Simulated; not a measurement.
# TiHg: response to strain, displacements and fields, part 4 of 4

The task, for TiHg: find the equilibrium cell, tighten the relaxation for response calculations, get the zone-centre modes and get the elastic tensor.

DFT LDA, scalar-relativistic, plane waves, PAW. The steps go on from the part before.

### 6 Elastic constants, atoms relaxed

input.yaml

```yaml
crystal:
  lattice:
    - [2.9424203691, 0.0, 0.0]
    - [0.0, 2.9424203691, 0.0]
    - [0.0, 0.0, 4.003398586]
  atoms:
    - { symbol: Ti, position: [0.5, 0.5, 0.5] }
    - { symbol: Hg, position: [0.0, 0.0, 0.0] }
basis:
  ecutwfc: 420
kpoints:
  mp_grid: { grid: [14, 14, 10] }
hamiltonian:
  xc: lda
scf:
  occupations: { method: fermi_dirac, width: 0.15 }
output:
  forces: true
  stress: true
  eigenvalues: true
elastic:
  mode: relaxed_ion
  amplitude: 0.005
```

The run is started by

```bash
dft run input.yaml --threads 1 --pin off --max-ram 2560MiB --backend cpu --events-out ev --progress --plain --runs-dir out
```

Standard output:

```text
Warning: RAYON_NUM_THREADS=1 ignored (pool sized by the plan → 1); use --threads N
band count auto-derived: 21 (N_el = 32.0; filled up to band 16; 20 by the electrons, moments and atoms)
Engine: dft, aarch64-unknown-linux-gnu
Pseudopotentials: kind: paw
Pseudopotential: Ti, paw, valence charge 12, recommended cutoff 420 eV (normal), Ti.paw
Pseudopotential: Hg, paw, valence charge 20, recommended cutoff 420 eV (normal), Hg.paw
Functional definition: SPW92
  exchange = slater_x
  correlation = pw_c
Crystal: 2 atoms, lattice volume = 34.661 Å³
Basis set: ecut = 420 eV, 657 PW (Γ)
Bands: 21, of which v1, the nominal top of the filled ones, is band 16 counted from 1 (15 counted from 0)
Symmetry: 16 space group operations
Space group: P4/mmm (ITA 123), of the structure as read, at distance tolerance 3.3e-5 Å
k-points: 216 of 1960
Non-local potential: Ti, projectors of the file, l = 0: 3, l = 1: 2, l = 2: 3, l = 3: 1
Non-local potential: Hg, projectors of the file, l = 0: 3, l = 1: 2, l = 2: 2, l = 3: 1
PAW form: soft (Blöchl's): semilocal exchange-correlation on the pseudo side does not see the compensation charge
PAW frozen core: Ti, regenerated for the run's functional, and the local potential with it (the file was generated under x = pbe(κ = 0.804, μ = 0.2195149727645171), c = pbe(β = 0.06672455060314922))
PAW frozen core: Hg, regenerated for the run's functional, and the local potential with it (the file was generated under x = pbe(κ = 0.804, μ = 0.2195149727645171), c = pbe(β = 0.06672455060314922))
PAW one-centre angular grid: Ti, 590 points (default); XC on 64 Gauss nodes
PAW one-centre angular grid: Hg, 590 points (default); XC on 64 Gauss nodes
Initial density: superposition of atomic densities (neutral atoms: chi_scale 0, normalization atom), corrected by the library's trained network
Initial wavefunctions: pseudopotential atomic-orbital guess
Functional: x = slater, c = lda
SCF iter   1: F=—  HF=-15973.184189 eV  |F-HF|=—  |Δ(HF+E_count)|=         —  Δρ=7.35e-3  dr2=1.21e-2  ethr=1.77e-3  ⟨swp⟩=4.5  Hψ=16630  notcnv=0
preconditioner: auto → Kerker (q_TF=auto, 2.692 Å⁻¹)  [metal: Δε(μ)=0.006 eV  Ē_g=8.481 eV  σ=0.150 eV  W_gap=0.01  n_scr=14 (ndim 8)  ℏωp=25.2 eV  f_vac=0.000  D(μ)=2.34/eV (n_scr^D=28)]
SCF iter   2: F=—  HF=-15973.182434 eV  |F-HF|=—  |Δ(HF+E_count)|=   1.76e-3  Δρ=3.00e-3  dr2=1.63e-3  ethr=3.79e-5  ⟨swp⟩=2.0  Hψ=6844  notcnv=0
SCF iter   3: F=—  HF=-15973.182142 eV  |F-HF|=—  |Δ(HF+E_count)|=   2.92e-4  Δρ=1.08e-3  dr2=3.08e-4  ethr=5.11e-6  ⟨swp⟩=2.0  Hψ=5831  notcnv=0
SCF iter   4: F=—  HF=-15973.182092 eV  |F-HF|=—  |Δ(HF+E_count)|=   4.98e-5  Δρ=2.68e-4  dr2=3.46e-5  ethr=9.61e-7  ⟨swp⟩=1.5  Hψ=4679  notcnv=0
SCF iter   5: F=—  HF=-15973.182081 eV  |F-HF|=—  |Δ(HF+E_count)|=   1.15e-5  Δρ=7.76e-5  dr2=2.61e-6  ethr=1.08e-7  ⟨swp⟩=2.0  Hψ=5028  notcnv=0
SCF iter   6: F=—  HF=-15973.182086 eV  |F-HF|=—  |Δ(HF+E_count)|=   5.35e-6  Δρ=2.29e-5  dr2=2.56e-7  ethr=8.17e-9  ⟨swp⟩=2.0  Hψ=5677  notcnv=0
SCF iter   7: F=—  HF=-15973.182086 eV  |F-HF|=—  |Δ(HF+E_count)|=   4.30e-8  Δρ=5.60e-6  dr2=8.97e-9  ethr=8.00e-10  ⟨swp⟩=2.6  Hψ=6504  notcnv=0
SCF iter   8: F=—  HF=-15973.182086 eV  |F-HF|=—  |Δ(HF+E_count)|=  9.57e-10  Δρ=1.59e-6  dr2=7.73e-10  ethr=2.80e-11  ⟨swp⟩=2.4  Hψ=7081  notcnv=0
SCF iter   9: F=—  HF=-15973.182086 eV  |F-HF|=—  |Δ(HF+E_count)|=  1.78e-10  Δρ=3.27e-7  dr2=3.04e-11  ethr=2.41e-12  ⟨swp⟩=2.9  Hψ=7175  notcnv=0
SCF iter  10: F=—  HF=-15973.182086 eV  |F-HF|=—  |Δ(HF+E_count)|=  1.82e-12  Δρ=8.03e-8  dr2=2.25e-12  ethr=9.50e-14 (applied; sched 1.00e-12)  ⟨swp⟩=1.6  Hψ=5373  notcnv=0
[... 2 lines left out ...]
SCF 1 converged in 12 iterations: F = -15973.182086 eV  dr2 = 9.88e-15
Crystal: 2 atoms, lattice volume = 34.314 Å³
Symmetry: 8 space group operations
k-points: 384 of 1960
Initial density: handed on by an earlier stage of this run
Initial wavefunctions: those handed on with the density
[... 2 lines left out ...]
preconditioner: auto → Kerker (q_TF=auto, 2.697 Å⁻¹)  [metal: Δε(μ)=0.006 eV  Ē_g=8.483 eV  σ=0.150 eV  W_gap=0.01  n_scr=14 (ndim 8)  ℏωp=25.4 eV  f_vac=0.000  D(μ)=2.30/eV (n_scr^D=28)]
[... 10 lines left out ...]
SCF 2 converged in 11 iterations: F = -15973.180061 eV  dr2 = 4.74e-14
Crystal: 2 atoms, lattice volume = 35.007 Å³
[... 2 lines left out ...]
preconditioner: auto → Kerker (q_TF=auto, 2.688 Å⁻¹)  [metal: Δε(μ)=0.005 eV  Ē_g=8.384 eV  σ=0.150 eV  W_gap=0.01  n_scr=14 (ndim 8)  ℏωp=25.1 eV  f_vac=0.000  D(μ)=2.37/eV (n_scr^D=28)]
[... 8 lines left out ...]
SCF 3 converged in 9 iterations: F = -15973.180194 eV  dr2 = 1.22e-14
Crystal: 2 atoms, lattice volume = 34.834 Å³
[... 1 line left out ...]
preconditioner: auto → Kerker (q_TF=auto, 2.690 Å⁻¹)  [metal: Δε(μ)=0.007 eV  Ē_g=8.417 eV  σ=0.150 eV  W_gap=0.01  n_scr=14 (ndim 8)  ℏωp=25.2 eV  f_vac=0.000  D(μ)=2.35/eV (n_scr^D=28)]
[... 4 lines left out ...]
SCF 4 converged in 5 iterations: F = -15973.181609 eV  dr2 = 4.91e-14
Crystal: 2 atoms, lattice volume = 34.487 Å³
[... 1 line left out ...]
preconditioner: auto → Kerker (q_TF=auto, 2.694 Å⁻¹)  [metal: Δε(μ)=0.007 eV  Ē_g=8.485 eV  σ=0.150 eV  W_gap=0.01  n_scr=14 (ndim 8)  ℏωp=25.3 eV  f_vac=0.000  D(μ)=2.32/eV (n_scr^D=28)]
[... 4 lines left out ...]
SCF 5 converged in 5 iterations: F = -15973.181587 eV  dr2 = 5.10e-14
[... 2 lines left out ...]
preconditioner: auto → Kerker (q_TF=auto, 2.697 Å⁻¹)  [metal: Δε(μ)=0.009 eV  Ē_g=8.475 eV  σ=0.150 eV  W_gap=0.01  n_scr=14 (ndim 8)  ℏωp=25.4 eV  f_vac=0.000  D(μ)=2.33/eV (n_scr^D=28)]
[... 10 lines left out ...]
SCF 6 converged in 11 iterations: F = -15973.180097 eV  dr2 = 1.37e-14
Basis set: ecut = 420 eV, 673 PW (Γ)
[... 2 lines left out ...]
preconditioner: auto → Kerker (q_TF=auto, 2.688 Å⁻¹)  [metal: Δε(μ)=0.002 eV  Ē_g=8.390 eV  σ=0.150 eV  W_gap=0.00  n_scr=14 (ndim 8)  ℏωp=25.1 eV  f_vac=0.000  D(μ)=2.35/eV (n_scr^D=28)]
[... 7 lines left out ...]
SCF 7 converged in 8 iterations: F = -15973.180142 eV  dr2 = 2.04e-14
[... 1 line left out ...]
preconditioner: auto → Kerker (q_TF=auto, 2.690 Å⁻¹)  [metal: Δε(μ)=0.008 eV  Ē_g=8.422 eV  σ=0.150 eV  W_gap=0.01  n_scr=14 (ndim 8)  ℏωp=25.2 eV  f_vac=0.000  D(μ)=2.34/eV (n_scr^D=28)]
[... 5 lines left out ...]
SCF 8 converged in 6 iterations: F = -15973.181592 eV  dr2 = 1.39e-15
[... 1 line left out ...]
preconditioner: auto → Kerker (q_TF=auto, 2.694 Å⁻¹)  [metal: Δε(μ)=0.007 eV  Ē_g=8.481 eV  σ=0.150 eV  W_gap=0.01  n_scr=14 (ndim 8)  ℏωp=25.3 eV  f_vac=0.000  D(μ)=2.33/eV (n_scr^D=28)]
[... 5 lines left out ...]
SCF 9 converged in 6 iterations: F = -15973.181596 eV  dr2 = 1.72e-15
Crystal: 2 atoms, lattice volume = 34.660 Å³
Symmetry: 4 space group operations
k-points: 576 of 1960
[... 2 lines left out ...]
preconditioner: auto → Kerker (q_TF=auto, 2.692 Å⁻¹)  [metal: Δε(μ)=0.003 eV  Ē_g=8.451 eV  σ=0.150 eV  W_gap=0.00  n_scr=14 (ndim 8)  ℏωp=25.2 eV  f_vac=0.000  D(μ)=2.34/eV (n_scr^D=28)]
[... 7 lines left out ...]
SCF 10 converged in 8 iterations: F = -15973.181088 eV  dr2 = 8.17e-14
[... 2 lines left out ...]
preconditioner: auto → Kerker (q_TF=auto, 2.692 Å⁻¹)  [metal: Δε(μ)=0.003 eV  Ē_g=8.451 eV  σ=0.150 eV  W_gap=0.01  n_scr=14 (ndim 8)  ℏωp=25.2 eV  f_vac=0.000  D(μ)=2.34/eV (n_scr^D=28)]
[... 7 lines left out ...]
SCF 11 converged in 8 iterations: F = -15973.181088 eV  dr2 = 6.83e-15
[... 1 line left out ...]
preconditioner: auto → Kerker (q_TF=auto, 2.692 Å⁻¹)  [metal: Δε(μ)=0.002 eV  Ē_g=8.451 eV  σ=0.150 eV  W_gap=0.00  n_scr=14 (ndim 8)  ℏωp=25.2 eV  f_vac=0.000  D(μ)=2.34/eV (n_scr^D=28)]
[... 3 lines left out ...]
SCF 12 converged in 4 iterations: F = -15973.181838 eV  dr2 = 1.03e-14
[... 4 lines left out ...]
SCF 13 converged in 4 iterations: F = -15973.181838 eV  dr2 = 1.06e-14
k-points: 342 of 1960
[... 2 lines left out ...]
preconditioner: auto → Kerker (q_TF=auto, 2.692 Å⁻¹)  [metal: Δε(μ)=0.009 eV  Ē_g=8.451 eV  σ=0.150 eV  W_gap=0.02  n_scr=14 (ndim 8)  ℏωp=25.2 eV  f_vac=0.000  D(μ)=2.34/eV (n_scr^D=28)]
[... 8 lines left out ...]
SCF 14 converged in 9 iterations: F = -15973.181662 eV  dr2 = 8.35e-15
[... 5 lines left out ...]
SCF iter   5: F=—  HF=-15973.181662 eV  |F-HF|=—  |Δ(HF+E_count)|=   1.44e-9  Δρ=6.84e-7  dr2=1.11e-10  ethr=5.26e-12  ⟨swp⟩=2.1  Hψ=10143  notcnv=0
SCF iter   6: F=—  HF=-15973.181662 eV  |F-HF|=—  |Δ(HF+E_count)|=  1.82e-12  Δρ=1.38e-7  dr2=3.42e-12  ethr=3.46e-13 (applied; sched 1.00e-12)  ⟨swp⟩=2.1  Hψ=10988  notcnv=0
SCF iter   7: F=—  HF=-15973.181662 eV  |F-HF|=—  |Δ(HF+E_count)|=  7.28e-12  Δρ=2.42e-8  dr2=2.33e-13  ethr=1.07e-14 (applied; sched 1.00e-12)  ⟨swp⟩=2.1  Hψ=10083  notcnv=0
SCF iter   8: F=-15973.181662 eV  HF=-15973.181662 eV  |F-HF|=0.00e0  |Δ(HF+E_count)|=  9.09e-12  Δρ=7.75e-9  dr2=1.37e-14  ethr=1.00e-12  ⟨swp⟩=4.0  Hψ=21861  notcnv=0
SCF 15 converged in 8 iterations: F = -15973.181662 eV  dr2 = 1.37e-14
SCF iter   1: F=—  HF=-15973.181980 eV  |F-HF|=—  |Δ(HF+E_count)|=         —  Δρ=5.85e-5  dr2=2.44e-8  ethr=1.00e-12  ⟨swp⟩=9.0  Hψ=48572  notcnv=0
preconditioner: auto → Kerker (q_TF=auto, 2.692 Å⁻¹)  [metal: Δε(μ)=0.007 eV  Ē_g=8.451 eV  σ=0.150 eV  W_gap=0.01  n_scr=14 (ndim 8)  ℏωp=25.2 eV  f_vac=0.000  D(μ)=2.34/eV (n_scr^D=28)]
SCF iter   2: F=—  HF=-15973.181980 eV  |F-HF|=—  |Δ(HF+E_count)|=   4.84e-7  Δρ=2.97e-5  dr2=6.30e-9  ethr=1.00e-12  ⟨swp⟩=1.0  Hψ=9918  notcnv=0
SCF iter   3: F=-15973.181980 eV  HF=-15973.181980 eV  |F-HF|=1.82e-12  |Δ(HF+E_count)|=   1.69e-7  Δρ=1.53e-8  dr2=5.91e-14  ethr=1.00e-12  ⟨swp⟩=3.2  Hψ=24726  notcnv=0
SCF 16 converged in 3 iterations: F = -15973.181980 eV  dr2 = 5.91e-14
SCF iter   1: F=—  HF=-15973.181980 eV  |F-HF|=—  |Δ(HF+E_count)|=         —  Δρ=5.85e-5  dr2=2.44e-8  ethr=1.00e-12  ⟨swp⟩=9.1  Hψ=49763  notcnv=0
SCF iter   2: F=—  HF=-15973.181980 eV  |F-HF|=—  |Δ(HF+E_count)|=   4.84e-7  Δρ=2.97e-5  dr2=6.30e-9  ethr=1.00e-12  ⟨swp⟩=1.0  Hψ=9918  notcnv=0
SCF iter   3: F=-15973.181980 eV  HF=-15973.181980 eV  |F-HF|=0.00e0  |Δ(HF+E_count)|=   1.69e-7  Δρ=1.69e-8  dr2=7.54e-14  ethr=1.00e-12  ⟨swp⟩=3.1  Hψ=24498  notcnv=0
SCF 17 converged in 3 iterations: F = -15973.181980 eV  dr2 = 7.54e-14
SCF converged after 12 iterations
Free energy (F): -15973.182086 eV
Harris-Foulkes:  -15973.182086 eV  (|F-HF|=1.82e-12)
Internal energy: -15973.012753 eV  (E = F + TS)
E sigma→0 (E₀):  -15973.097420 eV
Entropy (-TS):   -0.169333 eV (-84.666 meV/atom)
Fermi energy:    17.384434 eV
--- Per-component energies (eV) ---
  E_band       = -461.882487
  E_kinetic    = 878.959834
  E_local      = -3027.761763  (includes V_loc(G=0)·N_el)
  E_nonlocal   = 89.636436
  E_hartree    = 1300.131127
  E_xc         = -318.283556
  E_vxc        = -387.133081  (∫ρ·V_xc dr)
  E_paw        = -10652.101214  (= ΣΔE_a)
  E_vpaw       = -615.847122  (= ΣTr[D̂ρ^β])
  E_aug_tail   = 0.000959  (compensation charges beyond the density's cutoff)
  E_ewald      = -4244.496619
  E_core_change = 0.902043  (= ΣΔE_core)
  E_smearing   = -0.169333  (= −TS)
  E_closure    = 0.000000  (closes the sum)
  Σ components = -15973.182086   (vs F -15973.182086, Δ=0.00e0)
--- Forces (eV/Å), atoms counted from 1 ---
  atom   1  Ti     0.00000000     0.00000000     0.00000000
  atom   2  Hg    -0.00000000    -0.00000000     0.00000000
  max |Σ_I F_I| component: 5.34e-29 eV/Å
--- Stress (GPa, compression-positive) ---
        0.004570       0.000000       0.000000
        0.000000       0.004570       0.000000
        0.000000       0.000000      -0.004680
  P = ⅓ Tr σ = 0.0015 GPa (0.015 kbar)
--- Band table (eV; the first three rows and the last of 216) ---
  k-point 0: bands = ["-98.3681", "-46.6366", "-46.6101", "-46.6101", "-38.9895", "-15.6904", "-15.3285", "-15.3285", "7.5551", "8.4793", "9.0492", "10.2570", "10.2570", "10.8119", "16.8503", "17.0543", "18.5069", "19.4930", "19.4930", "20.0339", "25.2163"]
  k-point 1: bands = ["-98.3681", "-46.6367", "-46.6101", "-46.6101", "-38.9893", "-15.6928", "-15.3286", "-15.3286", "7.6274", "8.4866", "9.1184", "10.2628", "10.2628", "10.8137", "16.6594", "16.8191", "18.3839", "19.3998", "19.3998", "20.0265", "25.8665"]
  k-point 2: bands = ["-98.3681", "-46.6370", "-46.6101", "-46.6101", "-38.9888", "-15.6990", "-15.3288", "-15.3288", "7.8147", "8.5060", "9.3414", "10.2781", "10.2781", "10.8185", "15.6193", "16.7381", "18.2297", "19.1733", "19.1733", "20.0072", "27.2610"]
  k-point 215: bands = ["-98.3645", "-46.6667", "-46.6667", "-46.6270", "-38.9147", "-15.6332", "-15.6210", "-15.6210", "8.6847", "9.3183", "9.3183", "10.5686", "11.6151", "15.1068", "15.5414", "15.5414", "18.9216", "19.0357", "20.8504", "23.3343", "23.3343"]
--- Elastic constants: 4 strain directions × 4 members + reference (group order 16) ---
  dense FFT box of the reference and of every strained cell: 20×20×30
  strains applied: 11, 33, 23, 12; error gains: componentwise 1.00 (the most a stress slope's error grows in a printed constant), spectral 1.41 (1 for all six strains in a standard setting)
  C = ∂σ_k/∂η_j (tension-positive GPa; Voigt order 11 22 33 23 13 12):
       181.097     99.382    117.989      0.000      0.000     -0.000
        99.382    181.097    117.989      0.000      0.000     -0.000
       117.993    117.993    182.135      0.000      0.000     -0.000
         0.000      0.000      0.000     92.519      0.000      0.000
         0.000      0.000      0.000      0.000     92.519      0.000
        -0.000     -0.000      0.000      0.000      0.000     39.227
  reference stress σ⁰ (GPa):     -0.005     -0.005      0.005     -0.000     -0.000     -0.000
  C* (energy form; C + prestress term) asymmetry max|C*_kj − C*_jk| = 1.283e-2 GPa — a small one proves nothing (zero by symmetry where the batch's group is 432, −43m or m−3m); a large one is finite-difference/SCF noise where every solve meets its electron count
  moduli (Voigt/Reuss/Hill, GPa): K = 135.01/134.51/134.76   G = 58.78/46.98/52.88   E = 140.29   ν = 0.326
  mechanically stable: yes (min eigenvalue of sym C = 39.23 GPa)
  strain η (Voigt 11):  stress-route row diagonal C_11 = 181.10 GPa, energy-path curvature d²(F+E_count+ΔE)/dδ²/Ω₀ = 181.12 GPa
    cells at ±δ against ±2δ: C11 181.15 and 181.33 GPa, apart by 0.10 % of the column's largest entry
         δ    σ_11 (GPa)             F (eV)   n_scf  n_hpsi   n_pw
    -1.000e-2      -1.8972      -15973.1800610      11  163421    686   relax 0 steps, max|allowed force component| 6.41e-30 eV/Å
    -5.000e-3      -0.9300      -15973.1815871       5  117046    688   relax 0 steps, max|allowed force component| 0.00e0 eV/Å
     5.000e-3       0.8815      -15973.1816093       5  116598    696   relax 0 steps, max|allowed force component| 6.51e-30 eV/Å
     1.000e-2       1.7294      -15973.1801937       9  132645    700   relax 0 steps, max|allowed force component| 6.21e-30 eV/Å
  strain η (Voigt 33):  stress-route row diagonal C_33 = 182.13 GPa, energy-path curvature d²(F+E_count+ΔE)/dδ²/Ω₀ = 182.16 GPa
    cells at ±δ against ±2δ: C23 118.02 and 118.12 GPa, apart by 0.05 % of the column's largest entry
         δ    σ_33 (GPa)             F (eV)   n_scf  n_hpsi   n_pw
    -1.000e-2      -1.8655      -15973.1800969      11   99075    688   relax 0 steps, max|allowed force component| 4.73e-30 eV/Å
    -5.000e-3      -0.9182      -15973.1815958       6   79537    688   relax 0 steps, max|allowed force component| 3.30e-30 eV/Å
     5.000e-3       0.9032      -15973.1815922       6   79924    696   relax 0 steps, max|allowed force component| 1.97e-28 eV/Å
     1.000e-2       1.7777      -15973.1801421       8   75940    696   relax 0 steps, max|allowed force component| 2.30e-29 eV/Å
  strain η (Voigt 23):  stress-route row diagonal C_44 = 92.52 GPa, energy-path curvature d²(F+E_count+ΔE)/dδ²/Ω₀ = 92.53 GPa
    cells at ±δ against ±2δ: C44 92.52 and 92.52 GPa, apart by 0.00 % of the column's largest entry
         δ    σ_23 (GPa)             F (eV)   n_scf  n_hpsi   n_pw
    -1.000e-2      -0.9252      -15973.1810876       8  213708    690   relax 0 steps, max|allowed force component| 0.00e0 eV/Å
    -5.000e-3      -0.4626      -15973.1818381       4  160048    690   relax 0 steps, max|allowed force component| 0.00e0 eV/Å
     5.000e-3       0.4626      -15973.1818381       4  157845    690   relax 0 steps, max|allowed force component| 0.00e0 eV/Å
     1.000e-2       0.9252      -15973.1810876       8  192602    690   relax 0 steps, max|allowed force component| 0.00e0 eV/Å
  strain η (Voigt 12):  stress-route row diagonal C_66 = 39.23 GPa, energy-path curvature d²(F+E_count+ΔE)/dδ²/Ω₀ = 39.28 GPa
    cells at ±δ against ±2δ: C66 39.24 and 39.27 GPa, apart by 0.08 % of the column's largest entry
         δ    σ_12 (GPa)             F (eV)   n_scf  n_hpsi   n_pw
    -1.000e-2      -0.3927      -15973.1816620       9  128223    689   relax 0 steps, max|allowed force component| 3.06e-29 eV/Å
    -5.000e-3      -0.1962      -15973.1819804       3   88967    690   relax 0 steps, max|allowed force component| 8.28e-30 eV/Å
     5.000e-3       0.1962      -15973.1819804       3   88004    690   relax 0 steps, max|allowed force component| 5.19e-29 eV/Å
     1.000e-2       0.3927      -15973.1816620       8  116317    689   relax 0 steps, max|allowed force component| 3.23e-29 eV/Å
```

Wall time 6.3 min (1 thread of Arm Neoverse N1, shared host); peak memory 0.69 GiB.

What follows for a polycrystal (Hill averages; density 11.903 g/cm³):

| quantity | value |
| --- | --- |
| bulk modulus B | 134.8 GPa |
| shear modulus G | 52.9 GPa |
| B/G | 2.55 |
| universal anisotropy index | 1.26 |
| sound speeds v_l, v_t | 4153, 2108 m/s |
| Debye temperature Θ | 272 K |

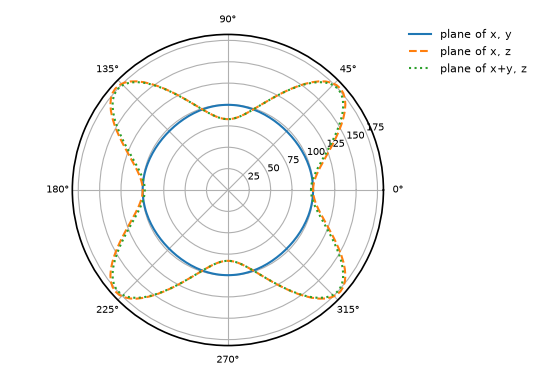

Young's modulus (GPa, as the radius) by direction in planes through the Cartesian axes; the angle runs from the first direction named to the second, and planes that repeat another are left out.

### 7 Outcome

This closing draws on all 4 parts. Changes of volume or cell count from the first structure of part 1.

| quantity | value |
| --- | --- |
| relaxed cell | a = 2.942 Å, b = 2.942 Å, c = 4.003 Å, α = 90.00°, β = 90.00°, γ = 90.00° |
| space group (0.01 Å) | P4/mmm (No. 123) |
| volume | 17.33 Å³/atom |
| formation energy (elements from runs with the same settings, not shown) | -0.18 eV/atom |
| optical modes at Γ | 154 to 207 cm⁻¹ |
| C11, C12, C44 (relaxed-ion) | 181, 99, 93 GPa |
| C33, C13, C66 (relaxed-ion) | 182, 118, 39 GPa |
| B, G, E (Hill) (relaxed-ion) | 135, 53, 140 GPa |
| Poisson ratio (relaxed-ion) | 0.33 |
| Debye temperature | 272 K |

In words: The relaxed volume is 5.3 % smaller than at the start. LDA usually gives cells that are too small. All optical modes at Γ are real, so no distortion that keeps the cell lowers the energy to second order; that says nothing of other wave vectors. The tensor is positive definite (least eigenvalue 39 GPa), so the crystal resists every homogeneous strain. By Pugh's rule of thumb B/G = 2.55 (over 1.75) points to a ductile solid; Young's modulus ranges from about 83 to 177 GPa with direction. Spin-orbit coupling is left out for Hg. For a metal these values are sensitive to the k mesh.
